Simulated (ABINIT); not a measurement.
# CsI (Pm-3m): G0W0 in ABINIT against the exchange cutoff

How does the gap of CsI (Pm-3m) converge in the exchange cutoff?

Program: ABINIT 10.8.3. Level of theory: PBE and many-body steps on it, plane waves. Results are calculated unless marked as measured.

## (1) Set-up

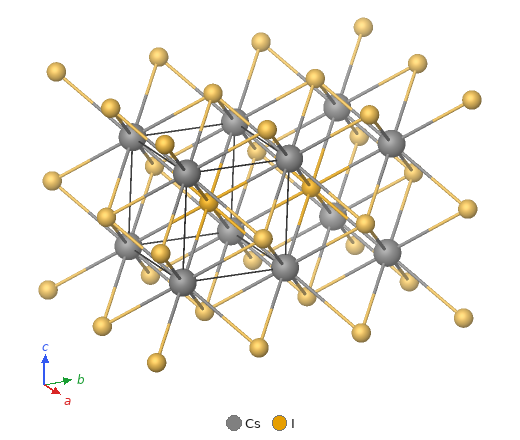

Start, viewed slightly off an axis; caesium grey, iodine orange. 1×2×1 cells are drawn. Some periodic images of atoms are drawn too.

As a file:

```cif
data_structure
_symmetry_space_group_name_H-M 'Pm-3m'
_symmetry_Int_Tables_number 221
_cell_length_a 4.5667
_cell_length_b 4.5667
_cell_length_c 4.5667
_cell_angle_alpha 90.000
_cell_angle_beta 90.000
_cell_angle_gamma 90.000
_cell_volume 95.24
loop_
_atom_site_label
_atom_site_type_symbol
_atom_site_symmetry_multiplicity
_atom_site_Wyckoff_symbol
_atom_site_fract_x
_atom_site_fract_y
_atom_site_fract_z
_atom_site_occupancy
Cs1 Cs 1 a 0.00000 0.00000 0.00000 1
I1 I 1 b 0.50000 0.50000 0.50000 1
```

The cell and positions come from the Crystallography Open Database and are kept as given unless a step says otherwise. Spin-orbit coupling is left out unless a step names it.

## (2) Screening, 4×4×4 mesh, 118 bands, screening to 130.6 eV

This step: ABINIT 10.8.3; RPA screening on PBE, plane waves, norm-conserving pseudopotentials.

The RPA dielectric matrix is built and inverted for each q.

The input, run.abi:

```
acell 3*1.0 Angstrom
rprim 
  4.566700000000 0.000000000000 0.000000000000
  0.000000000000 4.566700000000 0.000000000000
  0.000000000000 0.000000000000 4.566700000000
ntypat 2
znucl 55 53
natom 2
typat 1 2
xred 
  0.000000000000 0.000000000000 0.000000000000
  0.500000000000 0.500000000000 0.500000000000
pp_dirpath "pseudos"
pseudos "Cs.upf, I.upf"
ecut 31
ngkpt 4 4 4
nshiftk 1
shiftk 0 0 0
kptopt 1
chksymbreak 0
istwfk *1
occopt 1
irdwfk 1
optdriver 3
nband 118
ecuteps 4.8
inclvkb 2
awtr 1
symchi 1
indata_prefix "in"
outdata_prefix "out"
tmpdata_prefix "tmp"
```

The run is started by

```
$ OMP_NUM_THREADS=1 mpirun -n 4 abinit run.abi > log
```

The log of the run:

```text
.Version 10.8.3 of ABINIT. v10.8.2 released Aug 2026.

 Symmetries : space group Pm -3 m (#221); Bravais cP (primitive cubic)
[... echo of the input left out ...]
== DATASET  1 ==================================================================
-   mpi_nproc: 4, omp_nthreads: 1 (-1 if OMP is not activated)

--- !DatasetInfo
iteration_state: {dtset: 1, }
dimensions: {natom: 2, nkpt: 10, mband: 118, nsppol: 1, nspinor: 1, nspden: 1, mpw: 5400, }
cutoff_energies: {ecut:  31.0, pawecutdg:  -1.0, }
electrons: {nelect:   1.60000000E+01, charge:   0.00000000E+00, occopt:   1.00000000E+00, tsmear:   1.00000000E-02, }

 SCREENING: Calculation of the susceptibility and dielectric matrices

 Based on a program developped by R.W. Godby, V. Olevano, G. Onida, and L. Reining.
 Incorporated in ABINIT by V. Olevano, G.-M. Rignanese, and M. Torrent.
.Using double precision arithmetic ; gwpc =  8

[... cell and pseudopotentials left out ...]
--------------------------------------------------------------------------------

 ==== K-mesh for the wavefunctions ====
 Number of points in the irreducible wedge :    10
[... list of points left out ...]
 Together with 48 symmetry operations and time-reversal symmetry
 yields    64 points in the full Brillouin Zone.

 ==== Q-mesh for the screening function ====
 Number of points in the irreducible wedge :    10
[... list of points left out ...]
 Together with 48 symmetry operations and time-reversal symmetry
 yields    64 points in the full Brillouin Zone.

 setmesh: FFT mesh size selected  =    32x   32x   32
          total number of points  =        32768

 vcoul_init : cutoff-mode = AUXILIARY_FUNCTION
 q-points for optical limit:   1
     1)      0.000010    0.000020    0.000030

- screening: taking advantage of time-reversal symmetry
- Maximum band index for partially occupied states nbvw = 8
- Remaining bands to be divided among processors   nbcw = 110
- Number of bands treated by each node ~27

 Number of electrons calculated from density =   16.0000; Expected =   16.0000
 average of density, n =  0.024895
 r_s =    2.1245
 omega_plasma =   15.2200 [eV]

 calculating chi0 at frequencies [eV] :
  1    0.000000E+00    0.000000E+00
  2    0.000000E+00    1.521996E+01

--------------------------------------------------------------------------------
  q-point number  1        q = ( 0.000000, 0.000000, 0.000000) [r.l.u.]
--------------------------------------------------------------------------------
[... chi0 elements left out ...]
 For q-point:  0.000010 0.000020 0.000030
  dielectric constant =   3.1231
  dielectric constant without local fields =   3.8022

  Average fulfillment of the sum rule on Im[epsilon] for q-point    1 :     89.69  [%]
[... wings left out ...]
  q-point number  2        q = ( 0.250000, 0.000000, 0.000000) [r.l.u.]
--------------------------------------------------------------------------------
[... chi0 elements left out ...]
  Average fulfillment of the sum rule on Im[epsilon] for q-point    2 :    102.53  [%]

 [... 8 further q-points ...]
```

Wall time 38 s (4 MPI ranks of Intel Xeon Platinum 8488C (Sapphire Rapids), shared host); peak memory 1.3 GiB; 2.5 min of CPU time.

Numbers from this step:

| Property | Result |
| --- | --- |
| ε∞ with local fields, on this mesh, along the program's q direction | 3.123 |
| the same without local fields | 3.802 |
| plasma frequency | 15.22 eV |
| plane waves in the screening matrix | 341 |

Local fields lower ε∞ by 18 %.

## (3) 3.1 Ha

This step: G0W0 on PBE, plane waves, norm-conserving pseudopotentials.

Changes to run.abi since step 2:

```diff
@@ -23,8 +23,17 @@
 irdwfk 1
-optdriver 3
+optdriver 4
 nband 118
+gwcalctyp 0
+ecutsigx 3.1
+symsigma 1
+nkptgw 2
+kptgw 
+  0.5000000000 0.5000000000 0.0000000000
+  0.0000000000 0.0000000000 0.0000000000
+bdgw 
+  6 10
+  6 11
 ecuteps 4.8
-inclvkb 2
-awtr 1
-symchi 1
+irdscr 1
+ppmodel 1
 indata_prefix "in"
```

The log of the run:

```text
.Version 10.8.3 of ABINIT. v10.8.2 released Aug 2026.

 Symmetries : space group Pm -3 m (#221); Bravais cP (primitive cubic)
[... echo of the input left out ...]
== DATASET  1 ==================================================================
-   mpi_nproc: 4, omp_nthreads: 1 (-1 if OMP is not activated)

--- !DatasetInfo
iteration_state: {dtset: 1, }
dimensions: {natom: 2, nkpt: 10, mband: 118, nsppol: 1, nspinor: 1, nspden: 1, mpw: 5400, }
cutoff_energies: {ecut:  31.0, pawecutdg:  -1.0, }
electrons: {nelect:   1.60000000E+01, charge:   0.00000000E+00, occopt:   1.00000000E+00, tsmear:   1.00000000E-02, }

 SIGMA: Calculation of the GW corrections

 Based on a program developped by R.W. Godby, V. Olevano, G. Onida, and L. Reining.
 Incorporated in ABINIT by V. Olevano, G.-M. Rignanese, and M. Torrent.
.Using double precision arithmetic ; gwpc =  8

[... cell and pseudopotentials left out ...]
--------------------------------------------------------------------------------

 ==== K-mesh for the wavefunctions ====
 Number of points in the irreducible wedge :    10
[... list of points left out ...]
 Together with 48 symmetry operations and time-reversal symmetry
 yields    64 points in the full Brillouin Zone.

 ==== Q-mesh for screening function ====
 Number of points in the irreducible wedge :    10
[... list of points left out ...]
 Together with 48 symmetry operations and time-reversal symmetry
 yields    64 points in the full Brillouin Zone.

 vcoul_init : cutoff-mode = AUXILIARY_FUNCTION
 q-points for optical limit:   1
     1)      0.000010    0.000020    0.000030
 setmesh: FFT mesh size selected  =    30x   30x   30
          total number of points  =        27000

 Number of electrons calculated from density =   16.0000; Expected =   16.0000
 average of density, n =  0.024895
 r_s =    2.1245
 omega_plasma =   15.2200 [eV]

 === KS Band Gaps ===
  >>>> For spin  1
   Minimum direct gap =   3.9685 [eV], located at k-point      :   0.0000  0.0000  0.0000
   Fundamental gap    =   3.8826 [eV], Top of valence bands at :   0.5000  0.5000  0.0000
                                       Bottom of conduction at :   0.0000  0.0000  0.0000
 SIGMA fundamental parameters:
 PLASMON POLE MODEL  1
 number of plane-waves for SigmaX                  171
 number of plane-waves for SigmaC and W            171
 number of plane-waves for wavefunctions          5257
 number of bands                                   118
 number of independent spin polarizations            1
 number of spinorial components                      1
 number of k-points in IBZ                          10
 number of q-points in IBZ                          10
 number of symmetry operations                      48
 number of k-points in BZ                           64
 number of q-points in BZ                           64
 number of frequencies for dSigma/dE                 9
 frequency step for dSigma/dE [eV]                0.25
 number of omega for Sigma on real axis              0
 max omega for Sigma on real axis  [eV]           0.00
 zcut for avoiding poles [eV]                     0.10

 EPSILON^-1 parameters (SCR file):
 dimension of the eps^-1 matrix on file            341
 dimension of the eps^-1 matrix used               171
 number of plane-waves for wavefunctions          5257
 number of bands                                   118
 number of q-points in IBZ                          10
 number of frequencies                               2
 number of real frequencies                          1
 number of imag frequencies                          1

 matrix elements of self-energy operator (all in [eV])

 Perturbative Calculation

--- !SelfEnergy_ee
iteration_state: {dtset: 1, }
kpoint     : [   0.500,    0.500,    0.000, ]
spin       : 1
KS_gap     :    4.255
QP_gap     :    5.955
Delta_QP_KS:    1.700
data: !SigmaeeData |
     Band     E0 <VxcDFT>   SigX SigC(E0)      Z dSigC/dE  Sig(E)    E-E0       E
        6   0.521 -10.693 -13.946   1.711   0.799  -0.252 -11.925  -1.232  -0.711
        7   0.521 -10.693 -13.946   1.711   0.799  -0.252 -11.925  -1.232  -0.711
        8   1.377 -11.175 -14.117   1.558   0.803  -0.245 -12.287  -1.112   0.265
        9   5.632  -6.875  -3.135  -3.042   0.842  -0.187  -6.287   0.588   6.220
       10   6.310  -7.494  -3.558  -3.060   0.840  -0.191  -6.759   0.736   7.046

--- !SelfEnergy_ee
iteration_state: {dtset: 1, }
kpoint     : [   0.000,    0.000,    0.000, ]
spin       : 1
KS_gap     :    3.968
QP_gap     :    5.656
Delta_QP_KS:    1.688
data: !SigmaeeData |
     Band     E0 <VxcDFT>   SigX SigC(E0)      Z dSigC/dE  Sig(E)    E-E0       E
        6   1.291 -11.162 -14.119   1.567   0.803  -0.245 -12.278  -1.116   0.175
        7   1.291 -11.162 -14.119   1.567   0.803  -0.245 -12.278  -1.116   0.175
        8   1.291 -11.162 -14.119   1.567   0.803  -0.245 -12.278  -1.116   0.175
        9   5.259  -6.867  -3.112  -3.080   0.845  -0.183  -6.296   0.571   5.831
       10   5.570  -6.929  -3.210  -2.998   0.841  -0.189  -6.322   0.607   6.177
       11   5.570  -6.929  -3.210  -2.998   0.841  -0.189  -6.322   0.607   6.177

== END DATASET(S) ==============================================================
================================================================================

 -outvars: echo values of variables after computation  --------
           etotal      0.0000000000E+00
            nband         118
             nkpt          10
          spgroup         221
 [... the other variables as echoed above ...]

 Calculation completed.
```

Run time: 8.7 s. Hardware: 4 MPI ranks; peak memory 1 GiB.

This step gave:

| Property | Result |
| --- | --- |
| G0W0 gap on the points computed | 5.566 eV |
| starting gap on the mesh | 3.883 eV |
| k of the valence top | 0.5, 0.5, 0 |
| k of the conduction bottom | 0, 0, 0 |
| Z at the valence top | 0.803 |
| Z at the conduction bottom | 0.845 |
| least direct G0W0 gap on the computed points | 5.656 eV |

## (4) 6.2 Ha

Changes to run.abi since step 3:

```diff
@@ -26,3 +26,3 @@
 gwcalctyp 0
-ecutsigx 3.1
+ecutsigx 6.2
 symsigma 1
```

The log of the run:

```text
.Version 10.8.3 of ABINIT. v10.8.2 released Aug 2026.

 Symmetries : space group Pm -3 m (#221); Bravais cP (primitive cubic)
[... echo of the input left out ...]
== DATASET  1 ==================================================================
-   mpi_nproc: 4, omp_nthreads: 1 (-1 if OMP is not activated)

--- !DatasetInfo
iteration_state: {dtset: 1, }
dimensions: {natom: 2, nkpt: 10, mband: 118, nsppol: 1, nspinor: 1, nspden: 1, mpw: 5400, }
cutoff_energies: {ecut:  31.0, pawecutdg:  -1.0, }
electrons: {nelect:   1.60000000E+01, charge:   0.00000000E+00, occopt:   1.00000000E+00, tsmear:   1.00000000E-02, }

 SIGMA: Calculation of the GW corrections

 Based on a program developped by R.W. Godby, V. Olevano, G. Onida, and L. Reining.
 Incorporated in ABINIT by V. Olevano, G.-M. Rignanese, and M. Torrent.
.Using double precision arithmetic ; gwpc =  8

[... cell and pseudopotentials left out ...]
--------------------------------------------------------------------------------

 ==== K-mesh for the wavefunctions ====
 Number of points in the irreducible wedge :    10
[... list of points left out ...]
 Together with 48 symmetry operations and time-reversal symmetry
 yields    64 points in the full Brillouin Zone.

 ==== Q-mesh for screening function ====
 Number of points in the irreducible wedge :    10
[... list of points left out ...]
 Together with 48 symmetry operations and time-reversal symmetry
 yields    64 points in the full Brillouin Zone.

 vcoul_init : cutoff-mode = AUXILIARY_FUNCTION
 q-points for optical limit:   1
     1)      0.000010    0.000020    0.000030
 setmesh: FFT mesh size selected  =    32x   32x   32
          total number of points  =        32768

 Number of electrons calculated from density =   16.0000; Expected =   16.0000
[...]
number of omega for Sigma on real axis              0
 max omega for Sigma on real axis  [eV]           0.00
 zcut for avoiding poles [eV]                     0.10

 EPSILON^-1 parameters (SCR file):
 dimension of the eps^-1 matrix on file            341
 dimension of the eps^-1 matrix used               341
 number of plane-waves for wavefunctions          5257
 number of bands                                   118
 number of q-points in IBZ                          10
 number of frequencies                               2
 number of real frequencies                          1
 number of imag frequencies                          1

 matrix elements of self-energy operator (all in [eV])

 Perturbative Calculation

--- !SelfEnergy_ee
iteration_state: {dtset: 1, }
kpoint     : [   0.500,    0.500,    0.000, ]
spin       : 1
KS_gap     :    4.255
QP_gap     :    5.996
Delta_QP_KS:    1.741
data: !SigmaeeData |
     Band     E0 <VxcDFT>   SigX SigC(E0)      Z dSigC/dE  Sig(E)    E-E0       E
        6   0.521 -10.693 -14.010   1.666   0.798  -0.254 -12.010  -1.318  -0.797
        7   0.521 -10.693 -14.010   1.666   0.798  -0.254 -12.010  -1.318  -0.797
        8   1.377 -11.175 -14.170   1.511   0.802  -0.247 -12.365  -1.190   0.186
[...]
--- !SelfEnergy_ee
iteration_state: {dtset: 1, }
kpoint     : [   0.000,    0.000,    0.000, ]
spin       : 1
KS_gap     :    3.968
QP_gap     :    5.699
Delta_QP_KS:    1.731
data: !SigmaeeData |
     Band     E0 <VxcDFT>   SigX SigC(E0)      Z dSigC/dE  Sig(E)    E-E0       E
[...]
10   5.570  -6.929  -3.249  -2.999   0.841  -0.190  -6.357   0.572   6.142
       11   5.570  -6.929  -3.249  -2.999   0.841  -0.190  -6.357   0.572   6.142

== END DATASET(S) ==============================================================
================================================================================

 -outvars: echo values of variables after computation  --------
           etotal      0.0000000000E+00
            nband         118
             nkpt          10
          spgroup         221
 [... the other variables as echoed above ...]

 Calculation completed.
```

The job ended after 23 s (4 MPI ranks; peak memory 1.4 GiB; 91 s of CPU time).

This step gave:

```yaml
g0w0_gap_on_the_points_computed: 5.602 eV
starting_gap_on_the_mesh: 3.883 eV
k_of_the_valence_top: 0.5, 0.5, 0
k_of_the_conduction_bottom: 0, 0, 0
z_at_the_valence_top: 0.802
z_at_the_conduction_bottom: 0.845
least_direct_g0w0_gap_on_the_computed_points: 5.699 eV
```

(Part 1 of 2 ends here.)

[Paths, hosts, dates, memory and timing lines, banners, echoed tables and standing remarks are left out of the program output.]

[Logs are printed without paths, hosts, clocks, repeated set-up lines and the standing remarks that a program may print on its own settings, such as how far it seeks lower states.]

[Runs of the session that timed out or met a known fault of the program may be left out.]

[Hosts, paths, dates, database ids (printed as entryN), source tags and the programs' standing remarks are cut or masked in the printed files.]

[G0W0 gaps are taken among the corrected bands and points alone; a level outside them can change the order at an edge.]

[Where the unnamed code stands beside ABINIT at settings called matched, ABINIT's density can come from a denser mesh and the files from another edition; pairs whose starting gaps differed by over 0.03 eV were left out, so agreement reads better than it is.]
